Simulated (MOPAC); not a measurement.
# CH2Br2 (dibromomethane) at RM1

What is the adiabatic ionisation energy of CH2Br2 (dibromomethane) at RM1? 

The results are computed with MOPAC 23.2.5.

12 further runs of the same task are left out: 12 set aside as unsound or not needed.

**Measured values to compare with.**

From NIST CCCBDB, for the gas: dipole moment 1.43 D.

Active Thermochemical Tables quotes, for the gas at 298.15 K: heat of formation 0.7 kcal/mol.

How close the calculation comes is told below.

## Step 1: The structure to begin with

The species is CH2Br2 (5 atoms), meant as a singlet with charge 0. As SMILES, `BrCBr`. All atoms were displaced at random from a relaxed shape. The run starts from this shape.

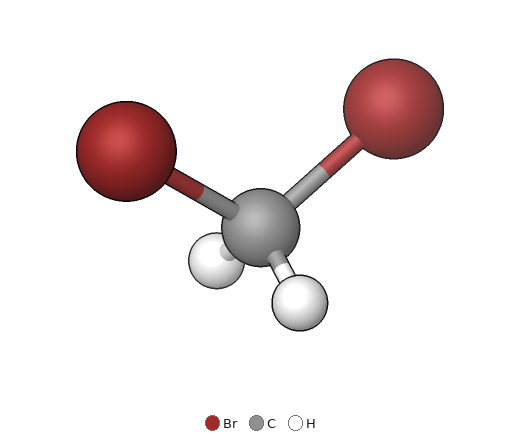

The structure, seen from a chosen angle (bromine red, carbon grey, hydrogen white).

## Step 2: A structure relaxation at RM1

Input file ch2br2.mop:

```
RM1 BONDS GNORM=0.02 CYCLES=300 PRECISE DISP AUX(PRECISION=6) THREADS=1
CH2Br2 optimise

Br    -0.582314    -0.874839     1.517785
C     -0.106867     0.126468    -0.084047
Br     1.630323    -0.347903    -0.786715
H     -0.085585     1.172189     0.200035
H     -0.851773    -0.079418    -0.811843
```

Run with:

```
$ mopac ch2br2.mop
```

ch2br2.out:

```text
MOPAC v23.2.5
RM1 CALCULATION RESULTS
[...]
 *  GNORM      - EXIT WHEN GRADIENT NORM DROPS BELOW 0.020
[...]
           Empirical Formula: C H2 Br2  =     5 atoms
      MOLECULAR POINT GROUP   :   C2v
[...]
 CYCLE:     1 TIME:   0.008 TIME LEFT:  2.00D  GRAD.:    37.488 HEAT: 0.9710839
[...]
 CYCLE:    18 TIME:   0.000 TIME LEFT:  2.00D  GRAD.:     0.018 HEAT:-0.4418400
[...]
     SCF FIELD WAS ACHIEVED
[...]
                              SUM =         -0.44184 KCAL/MOL = FINAL HEAT OF FORMATION
          TOTAL ENERGY            =       -870.28903 EV
          ELECTRONIC ENERGY       =      -1696.94232 EV
          CORE-CORE REPULSION     =        826.65329 EV
          COSMO AREA              =        108.36 SQUARE ANGSTROMS
          COSMO VOLUME            =         95.42 CUBIC ANGSTROMS
          GRADIENT NORM           =          0.01798          =       0.00804 PER ATOM
          IONIZATION POTENTIAL    =         10.446355 EV
          HOMO LUMO ENERGIES (EV) =        -10.446 -0.489
          NO. OF FILLED LEVELS    =         10
          MOLECULAR WEIGHT        =        173.8348         POINT GROUP:  C2v
[...]
                             CARTESIAN COORDINATES
   1   Br       -0.542368515    -0.886535223     1.501658048
   2    C       -0.158253528     0.186592188    -0.107414285
   3   Br        1.620006765    -0.371632148    -0.751116445
   4    H       -0.122805850     1.240416266     0.167391180
   5    H       -0.900974742    -0.039778258    -0.871904752
           Empirical Formula: C H2 Br2  =     5 atoms
      MOLECULAR POINT GROUP   :   C2v
[...]
              NET ATOMIC CHARGES AND DIPOLE CONTRIBUTIONS
  ATOM NO.   TYPE          CHARGE      No. of ELECS.   s-Pop       p-Pop
    1         Br          -0.098703        7.0987     1.99865     5.10005
    2          C          -0.044190        4.0442     1.21485     2.82934
    3         Br          -0.098681        7.0987     1.99865     5.10003
    4          H           0.120789        0.8792     0.87921
    5          H           0.120785        0.8792     0.87921
 DIPOLE           X         Y         Z       TOTAL
 POINT-CHG.    -1.071     1.253    -0.742     1.808
 HYBRID         0.114    -0.133     0.079     0.192
 SUM           -0.957     1.120    -0.663     1.616
[...]
 * JOB ENDED NORMALLY *
[...]
```

Run time: 0.06 s. Hardware: 1 thread of Arm Neoverse N1, shared host.

Step by step:

| step | energy from the first frame kept (eV) | largest force (eV/Å) |
| --- | --- | --- |
| 0 | 0.0000 | 1.1104 |
| 1 | -0.0218 | 1.1755 |
| 2 | -0.0313 | 0.6226 |
| 3 | -0.0457 | 0.1937 |
| 4 | -0.0491 | 0.1633 |
| 5 | -0.0559 | 0.4280 |
| 6 | -0.0585 | 0.1905 |
| 7 | -0.0597 | 0.1021 |
| 8 | -0.0606 | 0.0634 |
| 9 | -0.0611 | 0.0494 |
| 10 | -0.0612 | 0.0152 |
| 11 | -0.0613 | 0.0071 |
| 12 | -0.0613 | 0.0071 |
| 13 | -0.0613 | 0.0060 |
| 14 | -0.0613 | 0.0033 |
| 15 | -0.0613 | 0.0020 |
| 16 | -0.0613 | 0.0011 |
| 17 | -0.0613 | 0.0004 |

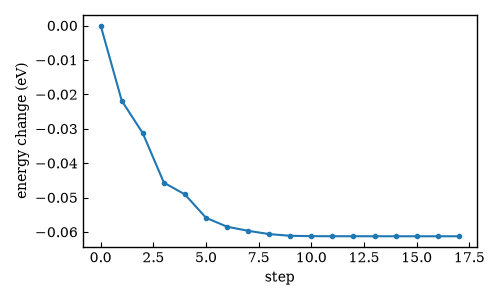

Energy along the run.

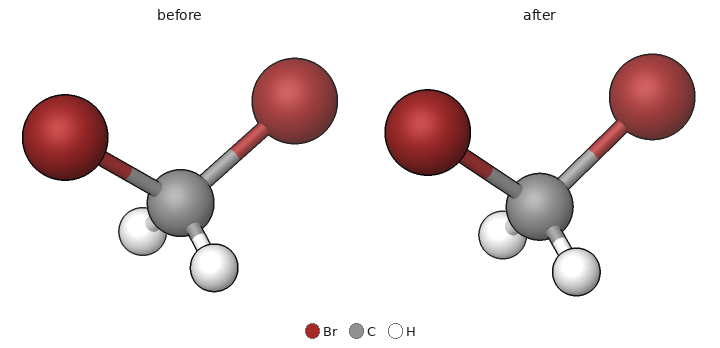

Before and after, at one scale.

After the run. Bond lengths: Br1–C2 1.972 Å, C2–Br3 1.972 Å, C2–H4 1.090 Å, C2–H5 1.090 Å. Angles: Br1–C2–Br3 106.7°, Br1–C2–H4 109.1°, Br1–C2–H5 109.1°, Br3–C2–H4 109.1°, Br3–C2–H5 109.1°, H4–C2–H5 113.6°.

## Step 3: The doublet cation: a geometry optimisation at RM1

Input file input.mop:

```
DOUBLET CHARGE=1 CYCLES=300 GNORM=0.05 DISP RM1 AUX(PRECISION=6) THREADS=1
CH2Br2

Br    -0.542369 +1    -0.886535 +1     1.501658 +1
C     -0.158254 +1     0.186592 +1    -0.107414 +1
Br     1.620007 +1    -0.371632 +1    -0.751116 +1
H     -0.122806 +1     1.240416 +1     0.167391 +1
H     -0.900975 +1    -0.039778 +1    -0.871905 +1
```

Run with:

```
$ mopac input.mop
```

input.out:

```text
MOPAC v23.2.5
RM1 CALCULATION RESULTS
[...]
 *  GNORM      - EXIT WHEN GRADIENT NORM DROPS BELOW 0.050
[...]
           Empirical Formula: C H2 Br2  =     5 atoms
      MOLECULAR POINT GROUP   :   C2v
[...]
 CYCLE:     1 TIME:   0.023 TIME LEFT:  2.00D  GRAD.:    43.732 HEAT:  237.3349
[...]
 CYCLE:    20 TIME:   0.008 TIME LEFT:  2.00D  GRAD.:     0.026 HEAT:  215.2081
[...]
     SCF FIELD WAS ACHIEVED
[...]
                              SUM =        215.20806 KCAL/MOL = FINAL HEAT OF FORMATION
          TOTAL ENERGY            =       -860.93756 EV
          ELECTRONIC ENERGY       =      -1742.30611 EV
          CORE-CORE REPULSION     =        881.36855 EV
          COSMO AREA              =        103.74 SQUARE ANGSTROMS
          COSMO VOLUME            =         91.09 CUBIC ANGSTROMS
          GRADIENT NORM           =          0.02588          =       0.01157 PER ATOM
          IONIZATION POTENTIAL    =         16.583916 EV
          ALPHA SOMO LUMO (EV)    =        -16.974 -7.463
          BETA  SOMO LUMO (EV)    =        -16.584 -8.224
          NO. OF ALPHA ELECTRONS  =         10
          NO. OF BETA  ELECTRONS  =          9
          MOLECULAR WEIGHT        =        173.8348         POINT GROUP:  C2v
[...]
                             CARTESIAN COORDINATES
   1   Br       -0.228423687    -0.885658627     1.265014427
   2    C       -0.343626725     0.411959068    -0.245776608
   3   Br        1.416705994    -0.508127118    -0.430625376
   4    H       -0.288987046     1.465585148     0.041966863
   5    H       -1.080027566     0.164590265    -1.015399677
           Empirical Formula: C H2 Br2  =     5 atoms
      MOLECULAR POINT GROUP   :   C2v
[...]
              NET ATOMIC CHARGES AND DIPOLE CONTRIBUTIONS
  ATOM NO.   TYPE          CHARGE      No. of ELECS.   s-Pop       p-Pop
    1         Br           0.332395        6.6676     1.99927     4.66833
    2          C          -0.068348        4.0683     1.25986     2.80849
    3         Br           0.332410        6.6676     1.99927     4.66832
    4          H           0.201773        0.7982     0.79823
    5          H           0.201770        0.7982     0.79823
 DIPOLE           X         Y         Z       TOTAL
 POINT-CHG.    -1.788     2.114    -1.264     3.044
 HYBRID         0.191    -0.225     0.135     0.325
 SUM           -1.597     1.889    -1.129     2.719
[...]
                    (S**2)  =    0.767340
[...]
 * JOB ENDED NORMALLY *
[...]
```

Run time: 0.08 s. Hardware: 1 thread of Arm Neoverse N1, shared host.

Step by step:

| step | energy from the first frame kept (eV) | largest force (eV/Å) |
| --- | --- | --- |
| 0 | 0.0000 | 1.3448 |
| 1 | -0.1259 | 1.1816 |
| 2 | -0.3799 | 1.7114 |
| 3 | -0.7266 | 2.1866 |
| 4 | -0.8332 | 1.4689 |
| 5 | -0.8723 | 0.8735 |
| 6 | -0.9363 | 0.5035 |
| 7 | -0.9431 | 0.4722 |
| 8 | -0.9544 | 0.3011 |
| 9 | -0.9589 | 0.1078 |
| 10 | -0.9592 | 0.0330 |
| 11 | -0.9594 | 0.0192 |
| 12 | -0.9594 | 0.0189 |
| 13 | -0.9594 | 0.0153 |
| 14 | -0.9595 | 0.0143 |
| 15 | -0.9595 | 0.0092 |
| 16 | -0.9595 | 0.0049 |
| 17 | -0.9595 | 0.0025 |
| 18 | -0.9595 | 0.0015 |
| 19 | -0.9595 | 0.0007 |

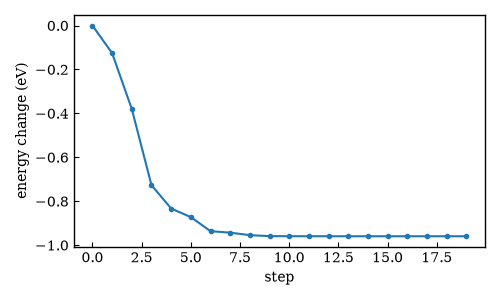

Energy along the run.

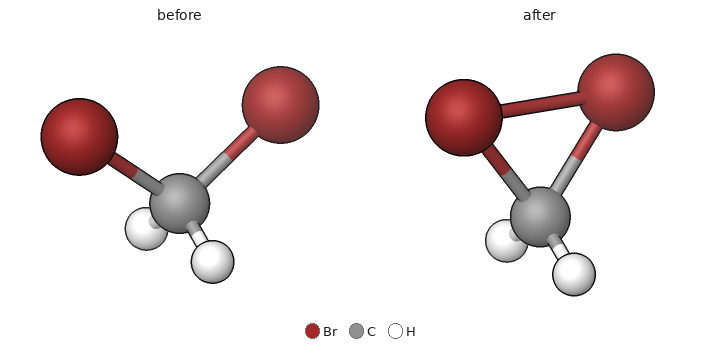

Before and after, at one scale.

After the run. Bond lengths: Br1–C2 1.995 Å, Br1–Br3 2.393 Å, C2–Br3 1.995 Å, C2–H4 1.094 Å, C2–H5 1.094 Å. Angles: Br1–C2–Br3 73.7°, C2–Br1–Br3 53.2°, Br1–Br3–C2 53.2°, Br1–C2–H4 115.1°, Br1–C2–H5 115.1°, Br3–C2–H4 115.1°, Br3–C2–H5 115.1°, H4–C2–H5 115.9°.

## Step 4: Results

Level: RM1.

```
                                                               quantity           value
                                    run 1, RM1: total energy at the end    -31.98253 Eh
                                              run 1, RM1: dipole moment          1.62 D
                                                run 1, RM1: HOMO energy       -10.45 eV
                                                run 1, RM1: LUMO energy        -0.49 eV
                                              run 1, RM1: HOMO–LUMO gap         9.96 eV
                                          run 1, RM1: heat of formation   -0.4 kcal/mol
                                doublet cation: total energy at the end    -31.63887 Eh
                             doublet cation: HOMO energy (over α and β)       -16.58 eV
                             doublet cation: LUMO energy (over α and β)        -8.22 eV
                                      doublet cation: heat of formation  215.2 kcal/mol
                                                   doublet cation: ⟨S²⟩           0.767
adiabatic ionisation energy (to the doublet cation, no zero-point term)        9.351 eV
```

In words: The adiabatic ionisation energy (to the doublet cation, no zero-point term) is 9.35 eV (216 kcal/mol). The optimisation (run 1, RM1) took 17 steps and changed the energy by -0.061 eV. Experiment gives 1.43 D for the dipole moment (NIST CCCBDB), so the computed value is 0.19 D (13 %) too high. The measured heat of formation at 298 K is 0.7 kcal/mol (Active Thermochemical Tables); the method is off by -1.2 kcal/mol. The optimisation (doublet cation) took 19 steps and changed the energy by -0.960 eV.
